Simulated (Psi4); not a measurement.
# wB97X/6-311+G(d,p) run of PF3 (phosphorus trifluoride)

What is the energy change on altering one bond length of PF3 (phosphorus trifluoride) at wB97X/6-311+G**? 

Program for the calculation: Psi4 1.11.

3 further runs of the same task are left out: 3 that didn't finish.

**What was measured.**

NIST CCCBDB quotes, for the gas: dipole moment 1.03 D.

The results are compared with them further down.

## Step 1: The system as given

The species is PF3 (4 atoms), meant as a singlet with charge 0. As SMILES, `FP(F)F`. Geometry: relaxed at PBE0-D4/def2-TZVP.

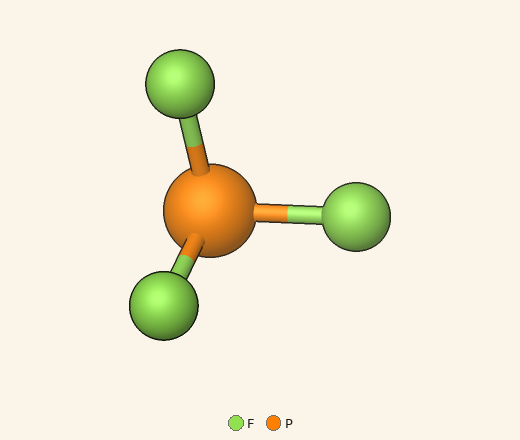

The structure, seen from a chosen angle (fluorine green, phosphorus orange).

## Step 2: A single-point energy at wB97X/6-311+G(d,p)

Input file f3p.inp:

```
memory 1.6 GB

molecule {
  F
  P 1 1.571562
  F 2 1.571637 1 97.55244
  F 2 1.571572 1 97.55123 3 -98.70229
  units angstrom
  symmetry c1
}

set reference rks
set puream true
set e_convergence 1e-09
set d_convergence 1e-08
set scf_type pk
set dft_radial_points 99
set dft_spherical_points 590

result, w = energy('wb97x/6-311+G**', return_wfn=True)
oeprop(w, 'MAYER_INDICES', 'LOWDIN_CHARGES', 'MULLIKEN_CHARGES')
```

Launch:

```sh
$ psi4 -n 1 f3p.inp f3p.out
```

f3p.out:

```text
Psi4 1.11 release

   => Loading Basis Set <=

    Name: 6-311+G**
    Role: ORBITAL
    Keyword: BASIS

         ---------------------------------------------------------
                                   SCF
                              RKS Reference
                        1 Threads,   1525 MiB Core
         ---------------------------------------------------------

  ==> Geometry <==

    Molecular point group: c1
    Full point group: C1

    Geometry (in Angstrom), charge = 0, multiplicity = 1:

       Center              X                  Y                   Z               Mass
    ------------   -----------------  -----------------  -----------------  -----------------
         F            0.332590979255     0.285570209441    -1.321370220355    18.998403162730
         P            0.332590979255     0.285570209441     0.250191779645    30.973761998420
         F            0.332590979255    -1.272432811214     0.456757622419    18.998403162730
         F           -1.207416679292     0.521287488681     0.456716177890    18.998403162730

  Running in c1 symmetry.

  Rotational constants: A =      0.25828  B =      0.25827  C =      0.15876 [cm^-1]
  Rotational constants: A =   7743.11512  B =   7742.64873  C =   4759.56650 [MHz]
  Nuclear repulsion =  190.762116537227286

  Charge       = 0
  Multiplicity = 1
  Electrons    = 42
  Nalpha       = 21
  Nbeta        = 21

  ==> Algorithm <==

  SCF Algorithm Type is PK.
  DIIS enabled.
  MOM disabled.
  Fractional occupation disabled.
  Guess Type is SAD.
  Energy threshold   = 1.00e-09
  Density threshold  = 1.00e-08
  Integral threshold = 1.00e-12

  ==> Primary Basis <==

  Basis Set: 6-311+G**
    Blend: 6-311+G**
    Number of shells: 44
    Number of basis functions: 96
    Number of Cartesian functions: 100
    Spherical Harmonics?: true
    Max angular momentum: 2

  ==> DFT Potential <==

   => LibXC <=

    Version 7.1.2

   => Composite Functional: WB97X <=

    wB97X Hyb-GGA Exchange-Correlation Functional

    Deriv               =              1
    GGA                 =           TRUE
    Meta                =          FALSE

    Exchange Hybrid     =           TRUE
    MP2 Hybrid          =          FALSE

   => Exchange-Correlation Functionals <=

    1.0000   wB97X range-separated functional

   => Exact (HF) Exchange <=

    0.8423            HF,LR [omega = 0.3000]
    0.1577               HF

   => LibXC Density Thresholds  <==

    XC_HYB_GGA_XC_WB97X:  1.00E-14

   => Molecular Quadrature <=

    Radial Scheme          =       TREUTLER
    Pruning Scheme         =           NONE
    Nuclear Scheme         =       TREUTLER

    Blocking Scheme        =         OCTREE
    BS radius alpha        =              1
    Pruning alpha          =              1
    Radial Points          =             99
    Spherical Points       =            590
    Total Points           =         228458
    Total Blocks           =           1729
    Max Points             =            256
    Max Functions          =             95
    Weights Tolerance      =       1.00E-15

  ==> Integral Setup <==

  Using in-core PK algorithm.
   Calculation information:
      Number of atoms:                   4
      Number of AO shells:              44
      Number of primitives:             82
      Number of atomic orbitals:       100
      Number of basis functions:        96

      Integral cutoff                 1.00e-12
      Number of threads:                 1

  Performing in-core PK
  Using 32524488 doubles for integral storage.
  We computed 426756 shell quartets total.
  Whereas there are 490545 unique shell quartets.

  Computing range-separated integrals for PK
  We computed 426756 wK shell quartets total.
  Whereas there are 490545 wK unique shell quartets.

  ==> DiskJK: Disk-Based J/K Matrices <==

    J tasked:                  Yes
    K tasked:                  Yes
    wK tasked:                 Yes
    Omega:               3.000E-01
    Memory [MiB]:              672
    Schwarz Cutoff:          1E-12

  Cached 100.0% of DFT collocation blocks in 0.460 [GiB].

  Minimum eigenvalue in the overlap matrix is 2.2646119142E-03.
  Reciprocal condition number of the overlap matrix is 3.5827541156E-04.
    Using symmetric orthogonalization.

  ==> Pre-Iterations <==

  SCF Guess: Superposition of Atomic Densities via on-the-fly atomic UHF (no occupation information).

   -------------------------
    Irrep   Nso     Nmo
   -------------------------
     A         96      96
   -------------------------
    Total      96      96
   -------------------------

  ==> Iterations <==

                        Total Energy        Delta E     RMS |[F,P]|

   @RKS iter SAD:  -640.58038812177745   -6.40580e+02   0.00000e+00
   @RKS iter   1:  -640.89340768421471   -3.13020e-01   6.34629e-03 DIIS/ADIIS
   @RKS iter   2:  -640.89497001720406   -1.56233e-03   6.45102e-03 DIIS/ADIIS
   @RKS iter   3:  -640.99462107374563   -9.96511e-02   5.90649e-04 DIIS/ADIIS
   @RKS iter   4:  -640.99522609885310   -6.05025e-04   6.57415e-05 DIIS
   @RKS iter   5:  -640.99525603525137   -2.99364e-05   8.15823e-06 DIIS
   @RKS iter   6:  -640.99525650585531   -4.70604e-07   2.12120e-06 DIIS
   @RKS iter   7:  -640.99525653931096   -3.34556e-08   5.21848e-07 DIIS
   @RKS iter   8:  -640.99525654079162   -1.48066e-09   1.93736e-07 DIIS
   @RKS iter   9:  -640.99525654089155   -9.99307e-11   9.32579e-08 DIIS
   @RKS iter  10:  -640.99525654091838   -2.68301e-11   9.40793e-09 DIIS
  Energy and wave function converged.

  ==> Post-Iterations <==

   Electrons on quadrature grid:
      Ntotal   =   42.0000010170 ; deviation = 1.017e-06

    Orbital Energies [Eh]
    ---------------------

    Doubly Occupied:

       1A    -77.223423     2A    -24.787667     3A    -24.787660
       4A    -24.787642     5A     -6.811253     6A     -4.972273
       7A     -4.972273     8A     -4.963494     9A     -1.427947
      10A     -1.371442    11A     -1.371419    12A     -0.812809
      13A     -0.692375    14A     -0.692369    15A     -0.663866
      16A     -0.617298    17A     -0.617293    18A     -0.574874
      19A     -0.574863    20A     -0.560110    21A     -0.439059

    Virtual:

      22A      0.055042    23A      0.055045    24A      0.074110
      25A      0.096073    26A      0.111130    27A      0.111131
      28A      0.200838    29A      0.298473    30A      0.298730
      31A      0.298731    32A      0.309187    33A      0.309187
      34A      0.313441    35A      0.355239    36A      0.355242
      37A      0.378327    38A      0.401082    39A      0.411185
      40A      0.411185    41A      0.411444    42A      0.520589
      43A      0.520595    44A      0.723115    45A      0.723119
      46A      0.735107    47A      0.884795    48A      1.020574
      49A      1.020625    50A      1.347510    51A      1.347518
      52A      1.372350    53A      1.406508    54A      1.406523
      55A      1.441686    56A      1.475347    57A      1.481148
      58A      1.481153    59A      1.702975    60A      1.702985
      61A      1.720769    62A      2.009024    63A      2.009026
      64A      2.012492    65A      3.791812    66A      3.825840
      67A      3.825858    68A      3.829767    69A      3.830859
      70A      3.835035    71A      3.835040    72A      3.850748
      73A      3.850760    74A      3.941882    75A      3.941885
      76A      3.968611    77A      4.093033    78A      4.326031
      79A      4.326076    80A      6.292407    81A      6.296399
      82A      6.296409    83A      6.359475    84A      6.390076
      85A      6.390085    86A      6.432549    87A      6.505714
      88A      6.505719    89A      7.186826    90A     13.914309
      91A     13.914334    92A     13.975067    93A     66.751397
      94A     66.751406    95A     66.760879    96A    163.087495

    Final Occupation by Irrep:
              A
    DOCC [    21 ]
    NA   [    21 ]
    NB   [    21 ]

  @RKS Final Energy:  -640.99525654091838

   => Energetics <=

    Nuclear Repulsion Energy =            190.7621165372272856
    One-Electron Energy =               -1268.5672545384459227
    Two-Electron Energy =                 477.4445027607020506
    DFT Exchange-Correlation Energy =     -40.6346213004017400
    Empirical Dispersion Energy =           0.0000000000000000
    VV10 Nonlocal Energy =                  0.0000000000000000
    Total Energy =                       -640.9952565409182625

Computation Completed

Properties will be evaluated at   0.000000,   0.000000,   0.000000 [a0]

Properties computed using the SCF density matrix

 Multipole Moments:

 ------------------------------------------------------------------------------------
     Multipole            Electronic (a.u.)      Nuclear  (a.u.)        Total (a.u.)
 ------------------------------------------------------------------------------------

 L = 1.  Multiply by 2.5417464519 to convert [e a0] to [Debye]
 Dipole X            :          0.1588722            0.2055119            0.3643841
 Dipole Y            :          0.1365540            0.1764572            0.3130112
 Dipole Z            :          0.1194615            0.1545964            0.2740579
 Magnitude           :                                                    0.5530457

 ------------------------------------------------------------------------------------

	total time  =         14 seconds =       0.23 minutes

Properties will be evaluated at   0.000000,   0.000000,   0.000000 [a0]
OEProp: No title given, name of density matrix used for the following properties is 'SCF density'
  Mulliken Charges: (a.u.)
   Center  Symbol    Alpha    Beta     Spin     Total
       1     F     4.61631  4.61631  0.00000 -0.23262
       2     P     7.15103  7.15103  0.00000  0.69794
       3     F     4.61634  4.61634  0.00000 -0.23268
       4     F     4.61632  4.61632  0.00000 -0.23263

   Total alpha = 21.00000, Total beta = 21.00000, Total charge =  0.00000

  Lowdin Charges: (a.u.)
   Center  Symbol    Alpha    Beta     Spin     Total
       1     F     4.71123  4.71123  0.00000 -0.42247
       2     P     6.86628  6.86628  0.00000  1.26745
       3     F     4.71125  4.71125  0.00000 -0.42251
       4     F     4.71124  4.71124  0.00000 -0.42247

  Total alpha = 21.00000, Total beta = 21.00000, Total charge =  0.00000

  Mayer Bond Indices:

  Irrep: 1 Size: 4 x 4

                 1                   2                   3                   4

    1     0.00000000000000     0.73248756132015     0.04316405259051     0.04317145220517
    2     0.73248756132015     0.00000000000000     0.73245354287825     0.73248538140385
    3     0.04316405259051     0.73245354287825     0.00000000000000     0.04316591211084
    4     0.04317145220517     0.73248538140385     0.04316591211084     0.00000000000000

  Atomic Valences:

 #  #
 Irrep: 1
      1:    0.818823066115834
      2:    2.197426485602255
      3:    0.818783507579602
      4:    0.818822745719867

    Psi4 run time: 0:00:13.35
```

It took 15 s on 1 thread of Intel Xeon Platinum 8259CL at 2.50GHz (Skylake/Cascade Lake), shared host; peak memory 0.94 GiB.

(Continued in part 2 of 2.)
